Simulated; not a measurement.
# An interface of Au on GaSb, part 2 of 3

Aim: for GaSb, strain Au to the base's plane, then build the interface, and read its line-up and energy.

DFT PBEsol, scalar-relativistic, plane waves, PAW.

### 6 Can this result be trusted?

This run ends as converged, with warnings (cutoff below recommended). Its log warns: «basis.ecutrho_ratio = 1 (ecutrho = 420 eV) is below the records' recommended 1680 eV»

In the input, basis.ecutrho_ratio is 1. The grid or cutoff for the density and potential is too coarse for the wavefunction basis: a density holds Fourier components up to twice the waves' wavevector.

The way back: delete basis.ecutrho_ratio (the default then holds).

```csv
run,ending,energy change,pressure (GPa),gap (eV),force (eV/Å),cycles,time
step 4,converged,0,-0.6,0.00,0.00,6,3 s
altered,converged,-1.1 meV/atom,-1.0,0.00,0.00,6,4.6 s
```

Changing the numerical grids moves the energy by -1.1 meV/atom, and the pressure goes from -0.6 to -1.0 GPa. The log warns that the cutoff is under what these potentials recommend, so the shift holds truncation error. Cost: 4.6 s against 3 s.

### 7 The interface cell

6 atoms of Au (100) lie on 6 atoms of GaSb (100), repeated as a superlattice. The planes that meet are Ga and Au at one interface, Sb and Au at the other. The film is shifted by (0, 0) of the plane's vectors.

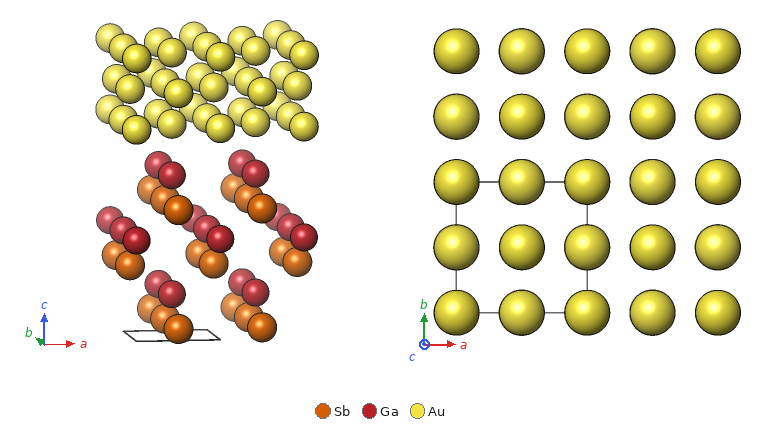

The stack as built, seen from the side (left, normal up) and from above (right); antimony orange, gallium red, gold yellow. 2×2 surface cells are drawn, with atoms on the cell's edges repeated; the outline under the slab is one cell, and the vacuum is left out.

### 8 The interface relaxed

Contents of input.yaml:

```yaml
crystal:
  lattice:
    - [4.3213880278, 0.0, 0.0]
    - [0.0, 4.3213880278, 0.0]
    - [0.0, 0.0, 15.7474565589]
  atoms:
    - { symbol: Sb, position: [0.5, 0.0, 0.0317511592] }
    - { symbol: Ga, position: [-0.5, -0.5, 0.1287726295] }
    - { symbol: Sb, position: [0.0, -0.5, 0.2257940998] }
    - { symbol: Ga, position: [-1.0, -1.0, 0.3228155702] }
    - { symbol: Sb, position: [-0.5, -1.0, 0.4198370405] }
    - { symbol: Ga, position: [-1.5, -1.5, 0.5168585108] }
    - { symbol: Au, position: [-1.5, -1.5, 0.6845046313] }
    - { symbol: Au, position: [-1.0, -1.0, 0.6845046313] }
    - { symbol: Au, position: [-1.9990020856, -1.5, 0.8009758087] }
    - { symbol: Au, position: [-1.4990020856, -1.0, 0.8009758087] }
    - { symbol: Au, position: [-2.4980041711, -1.5, 0.9174469861] }
    - { symbol: Au, position: [-1.9980041711, -1.0, 0.9174469861] }
basis:
  ecutwfc: 420
kpoints:
  mp_grid: { grid: [8, 8, 2] }
hamiltonian:
  xc: pbesol
scf:
  occupations: { method: gaussian, width: 0.1 }
output:
  forces: true
  stress: true
  eigenvalues: true
  populations: true
  write_density: true
  write_potential: true
  elf: true
  volumetric_format: npy
relax:
  adjacent_minimum: "off"
  f_tol: 0.02
  max_steps: 70
  cell: { fix: [a, b, gamma, alpha, beta], stress_tol: 0.15 }
```

Command:

```bash
$ dft run input.yaml --threads 4 --pin off --max-ram 8192MiB --backend cpu --events-out ev --progress --plain --runs-dir out
```

The program printed:

```text
Warning: RAYON_NUM_THREADS=4 ignored (pool sized by the plan → 4); use --threads N
Engine: dft, aarch64-unknown-linux-gnu
Pseudopotentials: kind: paw
Pseudopotential: Sb, paw, valence charge 15, recommended cutoff 420 eV (normal), Sb.paw
Pseudopotential: Ga, paw, valence charge 13, recommended cutoff 420 eV (normal), Ga.paw
Pseudopotential: Au, paw, valence charge 19, recommended cutoff 420 eV (normal), Au.paw
Functional definition: PBEsol
  exchange = pbesol_x
  correlation = pbesol_c
Crystal: 12 atoms, lattice volume = 294.074 Å³
Basis set: ecut = 420 eV, 5725 PW (Γ), exchange–correlation on 60×60×216 points (8 copies of the dense FFT grid, shifted against one another)
Bands: 119, of which v1, the nominal top of the filled ones, is band 99 counted from 1 (98 counted from 0)
Symmetry: 2 space group operations
Space group: Pm (ITA 6), of the structure as read, at distance tolerance 6.6e-5 Å
k-points: 50 of 128 (time reversal used)
Non-local potential: Sb, projectors of the file, l = 0: 2, l = 1: 2, l = 2: 2, l = 3: 2
Non-local potential: Ga, projectors of the file, l = 0: 2, l = 1: 2, l = 2: 3, l = 3: 1
Non-local potential: Au, projectors of the file, l = 0: 3, l = 1: 2, l = 2: 2, l = 3: 1
PAW form: soft (Blöchl's): semilocal exchange-correlation on the pseudo side does not see the compensation charge
PAW frozen core: Sb, regenerated for the run's functional, and the local potential with it (the file was generated under x = pbe(κ = 0.804, μ = 0.2195149727645171), c = pbe(β = 0.06672455060314922))
PAW frozen core: Ga, regenerated for the run's functional, and the local potential with it (the file was generated under x = pbe(κ = 0.804, μ = 0.2195149727645171), c = pbe(β = 0.06672455060314922))
PAW frozen core: Au, regenerated for the run's functional, and the local potential with it (the file was generated under x = pbe(κ = 0.804, μ = 0.2195149727645171), c = pbe(β = 0.06672455060314922))
PAW one-centre angular grid: Sb, 590 points (default); XC on 64 Gauss nodes
PAW one-centre angular grid: Ga, 590 points (default); XC on 64 Gauss nodes
PAW one-centre angular grid: Au, 590 points (default); XC on 64 Gauss nodes
Initial density: superposition of atomic densities (neutral atoms: chi_scale 0, normalization atom), corrected by the library's trained network
Initial wavefunctions: pseudopotential atomic-orbital guess
Functional: x = pbesol(κ = 0.804, μ = 0.12345679012345678), c = pbesol(β = 0.046)
SCF iter   1: F=—  HF=-108495.000997 eV  |F-HF|=—  |Δ(HF+E_count)|=         —  Δρ=5.58e-3  dr2=6.79e-1  ethr=1.77e-3  ⟨swp⟩=5.9  Hψ=21848  notcnv=0  defer=17
preconditioner: auto → LDOS  [metal: Δε(μ)=0.014 eV  Ē_g=10.833 eV  σ=0.100 eV  W_gap=0.08  n_scr=84 (ndim 8)  ℏωp=23.7 eV  f_vac=0.119  D(μ)=3.76/eV (n_scr^D=18)  β→1.0]
SCF iter   2: F=—  HF=-108494.973702 eV  |F-HF|=—  |Δ(HF+E_count)|=   2.73e-2  Δρ=4.99e-3  dr2=1.18e-1  ethr=3.43e-4  ⟨swp⟩=2.0  Hψ=9108  notcnv=0  defer=604
SCF iter   3: F=—  HF=-108494.947011 eV  |F-HF|=—  |Δ(HF+E_count)|=   2.67e-2  Δρ=1.55e-3  dr2=1.04e-2  ethr=5.95e-5  ⟨swp⟩=2.0  Hψ=9807  notcnv=0  defer=604
SCF iter   4: F=—  HF=-108494.944314 eV  |F-HF|=—  |Δ(HF+E_count)|=   2.70e-3  Δρ=2.59e-4  dr2=1.02e-3  ethr=5.26e-6  ⟨swp⟩=2.1  Hψ=9227  notcnv=0  defer=604
SCF iter   5: F=—  HF=-108494.944264 eV  |F-HF|=—  |Δ(HF+E_count)|=   5.05e-5  Δρ=9.55e-5  dr2=4.82e-5  ethr=5.15e-7  ⟨swp⟩=2.0  Hψ=8335  notcnv=0  defer=604
SCF iter   6: F=—  HF=-108494.944293 eV  |F-HF|=—  |Δ(HF+E_count)|=   2.86e-5  Δρ=4.00e-5  dr2=6.68e-6  ethr=2.43e-8  ⟨swp⟩=2.0  Hψ=8876  notcnv=0  defer=206
SCF iter   7: F=—  HF=-108494.944295 eV  |F-HF|=—  |Δ(HF+E_count)|=   2.02e-6  Δρ=1.34e-5  dr2=6.85e-7  ethr=3.38e-9  ⟨swp⟩=2.0  Hψ=8361  notcnv=0  defer=201
SCF iter   8: F=-108494.944295 eV  HF=-108494.944295 eV  |F-HF|=1.53e-8  |Δ(HF+E_count)|=   3.38e-7  Δρ=4.96e-6  dr2=8.85e-8  ethr=5.05e-11  ⟨swp⟩=15.5  Hψ=47440  notcnv=0
SCF 1 converged in 8 iterations: F = -108494.944295 eV  dr2 = 8.85e-8
relax step   1: F+E_penalty+E_count = -108494.94429490 eV  Δ(F+E_penalty+E_count) = +0.000e0 eV  max|allowed force component| = 1.477e0 eV/Å  Δτ_max = 0.0000 Å  P = -1.755 GPa  Ω = 294.074 Å³  fix = [a, b, alpha, beta, gamma]  reactions: a -2.453, b -1.180 GPa; beta +0.015 GPa/rad  (8 SCF iters, dr2 threshold 1.00e-7 eV, accepted)
[... from here on, the SCF cycles and remarks between the steps are left out ...]
relax step   2: F+E_penalty+E_count = -108495.21461225 eV  Δ(F+E_penalty+E_count) = -2.703e-1 eV  max|allowed force component| = 8.433e-1 eV/Å  Δτ_max = 0.1947 Å  P = -1.004 GPa  Ω = 291.088 Å³  energy of the carried Pulay correction = +6.713e-4 eV  fix = [a, b, alpha, beta, gamma]  reactions: a -1.991, b -1.768 GPa; beta +0.017 GPa/rad  (7 SCF iters, dr2 threshold 1.20e-6 eV, accepted)
relax step   3: F+E_penalty+E_count = -108495.24392809 eV  Δ(F+E_penalty+E_count) = -2.932e-2 eV  max|allowed force component| = 4.371e-1 eV/Å  Δτ_max = 0.0793 Å  P = -1.639 GPa  Ω = 291.663 Å³  energy of the carried Pulay correction = +5.416e-4 eV  fix = [a, b, alpha, beta, gamma]  reactions: a -2.368, b -2.059 GPa; beta -0.006 GPa/rad  (6 SCF iters, dr2 threshold 1.20e-6 eV, accepted)
relax step   4: F+E_penalty+E_count = -108495.25691230 eV  Δ(F+E_penalty+E_count) = -1.298e-2 eV  max|allowed force component| = 2.643e-2 eV/Å  Δτ_max = 0.0271 Å  P = -1.388 GPa  Ω = 291.179 Å³  energy of the carried Pulay correction = +6.508e-4 eV  fix = [a, b, alpha, beta, gamma]  reactions: a -2.230, b -1.917 GPa; beta -0.003 GPa/rad  (6 SCF iters, dr2 threshold 1.20e-6 eV, accepted)
relax step   5: F+E_penalty+E_count = -108495.25707352 eV  Δ(F+E_penalty+E_count) = -1.612e-4 eV  max|allowed force component| = 2.567e-3 eV/Å  Δτ_max = 0.0041 Å  P = -1.402 GPa  Ω = 291.111 Å³  energy of the carried Pulay correction = +6.662e-4 eV  fix = [a, b, alpha, beta, gamma]  reactions: a -2.270, b -1.936 GPa; beta -0.006 GPa/rad  (5 SCF iters, dr2 threshold 4.37e-8 eV, accepted)
relax step   6: F+E_penalty+E_count = -108495.25707660 eV  Δ(F+E_penalty+E_count) = -3.089e-6 eV  max|allowed force component| = 4.288e-4 eV/Å  Δτ_max = 0.0003 Å  P = -1.400 GPa  Ω = 291.101 Å³  energy of the carried Pulay correction = +6.684e-4 eV  fix = [a, b, alpha, beta, gamma]  reactions: a -2.267, b -1.932 GPa; beta -0.006 GPa/rad  (5 SCF iters, accepted)
relax step   7: F+E_penalty+E_count = -108495.25707726 eV  Δ(F+E_penalty+E_count) = -6.566e-7 eV  max|allowed force component| = 5.381e-4 eV/Å  Δτ_max = 0.0004 Å  P = -1.400 GPa  Ω = 291.099 Å³  energy of the carried Pulay correction = +6.688e-4 eV  fix = [a, b, alpha, beta, gamma]  reactions: a -2.267, b -1.932 GPa; beta -0.007 GPa/rad  (5 SCF iters, accepted)
relax step   8: F+E_penalty+E_count = -108495.25708043 eV  Δ(F+E_penalty+E_count) = -3.168e-6 eV  max|allowed force component| = 1.330e-3 eV/Å  Δτ_max = 0.0028 Å  P = -1.400 GPa  Ω = 291.092 Å³  energy of the carried Pulay correction = +6.704e-4 eV  fix = [a, b, alpha, beta, gamma]  reactions: a -2.268, b -1.933 GPa; beta -0.015 GPa/rad  (6 SCF iters, accepted)
relax step   9: F+E_penalty+E_count = -108495.25716200 eV  Δ(F+E_penalty+E_count) = -8.157e-5 eV  max|allowed force component| = 1.821e-2 eV/Å  Δτ_max = 0.0443 Å  P = -1.413 GPa  Ω = 290.994 Å³  energy of the carried Pulay correction = +6.927e-4 eV  fix = [a, b, alpha, beta, gamma]  reactions: a -2.283, b -1.947 GPa; beta -0.142 GPa/rad  (8 SCF iters, accepted)
relax step  10: F+E_penalty+E_count = -108495.25643899 eV  Δ(F+E_penalty+E_count) = +7.230e-4 eV  max|allowed force component| = 1.818e-2 eV/Å  Δτ_max = 0.0000 Å  P = -1.411 GPa  Ω = 290.994 Å³  fix = [a, b, alpha, beta, gamma]  reactions: a -2.282, b -1.946 GPa; beta -0.142 GPa/rad  stress off target by 6.37e-3 GPa on what of the cell is left free  SCF on the basis re-selected at this cell (its energy is not comparable with the rows above)  (5 SCF iters)
basis re-selected at this cell: Δ(F+E_penalty+E_count) = +7.230e-4 eV, ΔP = +0.002 GPa vs the last step (what re-selecting the basis moved, of the pressure what is left beyond the Pulay correction that the steps carried, after the strain that the cell walked since its last selection, with what the two solves' SCF thresholds leave and, on support functions, any second-order correction that the steps lacked; it is no measure of the basis error at this ecutwfc). This SCF's stress stands 6.37e-3 GPa from its target on what of the cell is left free (relax.cell.stress_tol is 1.50e-1 GPa) and its largest allowed force component is 1.82e-2 eV/Å (relax.f_tol is 2.00e-2 eV/Å): within both
SCF converged after 5 iterations
Free energy (F): -108495.256439 eV
Harris-Foulkes:  -108495.256439 eV  (|F-HF|=3.20e-10)
Internal energy: -108495.238191 eV  (E = F + TS)
E sigma→0 (E₀):  -108495.247315 eV
Entropy (-TS):   -0.018248 eV (-1.521 meV/atom)
Fermi energy:    11.457267 eV
--- Per-component energies (eV) ---
  E_band       = -2761.389773
  E_kinetic    = 4594.781267
  E_local      = -44227.108825  (includes V_loc(G=0)·N_el)
  E_nonlocal   = 2833.943481
  E_hartree    = 20520.461967
  E_xc         = -1974.116198
  E_vxc        = -2107.050746  (∫ρ·V_xc dr)
  E_paw        = -76740.711804  (= ΣΔE_a)
  E_vpaw       = -4896.886429  (= ΣTr[D̂ρ^β])
  E_aug_tail   = 0.008021  (compensation charges beyond the density's cutoff)
  E_ewald      = -13507.937479
  E_core_change = 5.441379  (= ΣΔE_core)
  E_smearing   = -0.018248  (= −TS)
  E_closure    = 0.000000  (closes the sum)
  Σ components = -108495.256439   (vs F -108495.256439, Δ=0.00e0)
--- Forces (eV/Å), atoms counted from 1 ---
  atom   1  Sb    -0.00210792     0.00000000    -0.00259260
  atom   2  Ga    -0.00385569     0.00000000    -0.00218948
  atom   3  Sb    -0.00274634     0.00000000    -0.00859466
  atom   4  Ga     0.00155667     0.00000000     0.01267901
  atom   5  Sb    -0.00410647     0.00000000    -0.00511764
  atom   6  Ga     0.00358803     0.00000000     0.00962694
  atom   7  Au     0.01203918     0.00000000    -0.01049668
  atom   8  Au    -0.00461750     0.00000000     0.01817581
  atom   9  Au    -0.00018632     0.00000000    -0.00758388
  atom  10  Au    -0.00089712     0.00000000    -0.00177370
  atom  11  Au    -0.00020263     0.00000000     0.00227927
  atom  12  Au     0.00153593     0.00000000    -0.00440478
  max |Σ_I F_I| component: 7.59e-6 eV/Å
--- Stress (GPa, compression-positive) ---
       -2.281910       0.000000       0.142162
        0.000000      -1.946128       0.000000
        0.142162       0.000000      -0.006374
  P = ⅓ Tr σ = -1.4115 GPa (-14.115 kbar)
--- Band table (eV; the first three rows and the last of 50) ---
  k-point 0: bands = ["-94.2834", "-94.1503", "-94.1302", "-94.0339", "-93.9149", "-93.4137", "-45.7841", "-45.6947", "-45.6784", "-45.6323", "-45.5894", "-45.5589", "-45.5085", "-45.4755", "-45.4664", "-45.4411", "-45.4135", "-45.3950", "-45.3220", "-45.3104", "-45.2972", "-44.8260", "-44.8240", "-44.8144", "-17.6933", "-17.6919", "-17.6840", "-17.6753", "-17.6589", "-17.4818", "-17.4818", "-17.4771", "-17.4686", "-17.4527", "-17.3992", "-17.3963", "-17.3946", "-17.3816", "-17.3728", "-3.7501", "-3.7180", "-3.7146", "-3.7132", "-3.6951", "-3.6860", "-3.6849", "-3.6687", "-3.6648", "-3.6530", "-3.6464", "-3.5854", "-3.5810", "-3.5659", "-3.5422", "-0.0849", "0.4702", "1.3638", "2.9070", "4.0596", "4.8909", "5.0096", "5.1711", "5.2708", "5.2855", "5.3032", "5.5612", "6.0760", "6.1508", "6.2515", "6.3505", "6.6566", "6.8964", "6.9087", "7.2785", "7.5460", "7.7709", "7.8187", "7.8604", "7.9104", "8.1647", "8.4272", "8.5305", "8.5657", "8.8755", "9.0492", "9.0620", "9.0824", "9.0883", "9.1821", "9.2504", "9.3182", "9.3239", "9.6119", "10.2288", "10.2311", "10.3043", "10.6748", "10.7028", "11.3503", "12.3709", "12.5385", "12.9218", "13.2281", "13.3726", "13.5297", "13.7439", "14.2191", "14.3026", "14.5692", "14.6894", "15.5277", "16.1799", "16.6510", "16.7966", "17.1150", "17.1780", "17.2410", "17.4313", "18.0344"]
[... 3 lines left out ...]
--- Relaxed structure (9 steps of the walk, 9 accepted, 1 SCFs on fresh bases) ---
  F+E_penalty+E_count = -108495.25643899 eV   max|allowed force component| = 1.818e-2 eV/Å   (the final SCF, on the basis selected at the relaxed cell)
  cell:  # Å, volume = 290.9936 Å³
    - [4.3213880278, 0.0, 2.8224726641702787e-113]
    - [0.0, 4.3213880278, 0.0]
    - [1.0285298469328122e-112, 0.0, 15.58249134159563]
  atoms:
    - { symbol: Sb, position: [0.502850656309099, 0.0, 0.029040551091959833] }
    - { symbol: Ga, position: [-0.5024643807249508, -0.5, 0.1313851775777783] }
    - { symbol: Sb, position: [-0.0031030584906158298, -0.5, 0.2297449784198235] }
    - { symbol: Ga, position: [-1.0075401289791868, -1.0, 0.3280349551002313] }
    - { symbol: Sb, position: [-0.5081695630164589, -1.0, 0.4274269657030691] }
    - { symbol: Ga, position: [-1.5107754767895463, -1.5, 0.5270037316181867] }
    - { symbol: Au, position: [-1.491743273445182, -1.5, 0.679448562237422] }
    - { symbol: Au, position: [-0.9943258970002209, -1.0, 0.6763511173976234] }
    - { symbol: Au, position: [-1.9934976857540954, -1.5, 0.7940644905190154] }
    - { symbol: Au, position: [-1.4947427373324325, -1.0, 0.7961592972799791] }
    - { symbol: Au, position: [-2.4942263479604647, -1.5, 0.9091283727184222] }
    - { symbol: Au, position: [-1.9962746202159447, -1.0, 0.9238956625364887] }
--- Löwdin populations: 12 sites ---
  site symbol       q [e]
     0     Sb     15.0188
     1     Ga     13.2997
     2     Sb     14.6472
     3     Ga     13.3133
     4     Sb     14.6564
     5     Ga     13.3962
     6     Au     18.6923
     7     Au     18.8332
     8     Au     18.8515
     9     Au     18.8231
    10     Au     18.7561
    11     Au     18.6965
  spilling = 0.005130 (of n_electrons = 198.000000)
```

Wall time 8.1 min (4 threads of Arm Neoverse V2, shared host); peak memory 1.7 GiB.

The steps of the relaxation:

```
step  E - E(step 1) (eV/cell)  largest force component (eV/Å)  pressure (GPa)  volume (Å³)
   1                   0.0000                          1.4775           -1.75       294.07
   2                  -0.2703                          0.8433           -1.00       291.09
   3                  -0.2996                          0.4371           -1.64       291.66
   4                  -0.3126                          0.0264           -1.39       291.18
   5                  -0.3128                          0.0026           -1.40       291.11
   6                  -0.3128                          0.0004           -1.40       291.10
   7                  -0.3128                          0.0005           -1.40       291.10
   8                  -0.3128                          0.0013           -1.40       291.09
   9                  -0.3129                          0.0182           -1.41       290.99
  10                  -0.3121                          0.0182           -1.41       290.99
```

Step 1 is the start. Step 10 repeats the geometry before it on a plane-wave basis chosen anew for that cell, so its energy need not be comparable with the rows above.

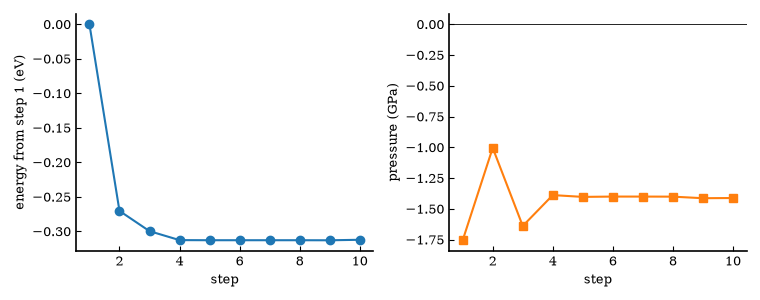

Energy and pressure along the relaxation.

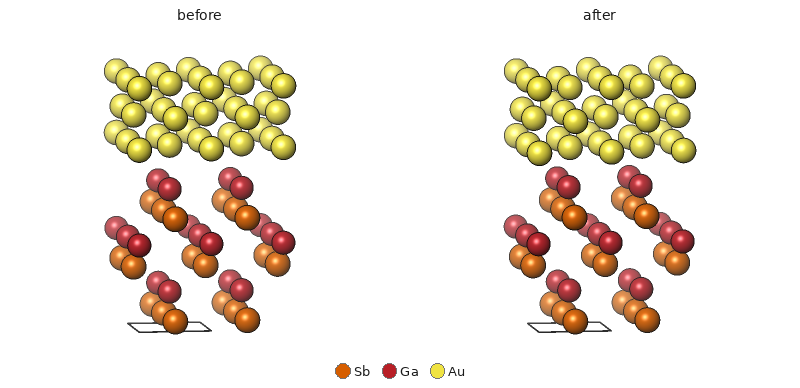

The structure before (left) and after (right) the relaxation, drawn at the same scale.

|  | before | after | change |
| --- | --- | --- | --- |
| a (Å) | 4.321 | 4.321 | 0.0 % |
| b (Å) | 4.321 | 4.321 | 0.0 % |
| c (Å) | 15.747 | 15.582 | -1.0 % |
| volume (Å³/atom) | 24.51 | 24.25 | -1.0 % |
| shortest distance (Å) | 2.640 | 2.377 | -10.0 % |
| space group (0.01 Å) | Pm | Pm | same |

The run keeps the 2 symmetry operations of the start, so it could not have lowered the symmetry.

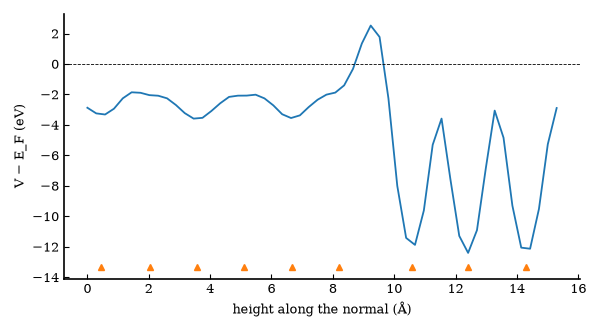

Plane-averaged electrostatic potential energy of an electron across the stack, counted from the Fermi level; triangles mark the atomic planes.

By site:

```csv
atom,Löwdin electrons
Sb1,15.02
Ga2,13.30
Sb3,14.65
Ga4,13.31
Sb5,14.66
Ga6,13.40
Au7,18.69
Au8,18.83
Au9,18.85
Au10,18.82
Au11,18.76
Au12,18.70
```

The Löwdin counts miss 1.02 of the 198 electrons, which the atomic orbitals do not span, so they are no charges.

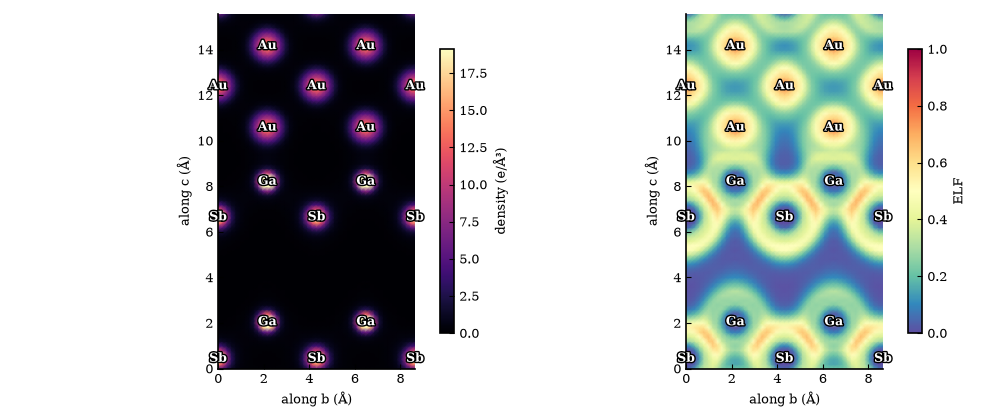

Density (left) and ELF (right) in a lattice plane of the grid's cell (edges 4.32 and 15.58 Å, at 0.489 of the third edge), which holds Sb and Ga and Au. Only atoms in the plane are labelled; the density scale stops at 19.12 e/Å³. Both are smooth fields of the valence electrons: close to the nuclei they are not physical.

Outside the cores ELF peaks at 0.69 on the Sb–Ga line, 1.3 Å from Sb; 0.48 beside Sb, off the lines to its neighbours, 1.4 Å from Sb.

[end of part 2 of 3]
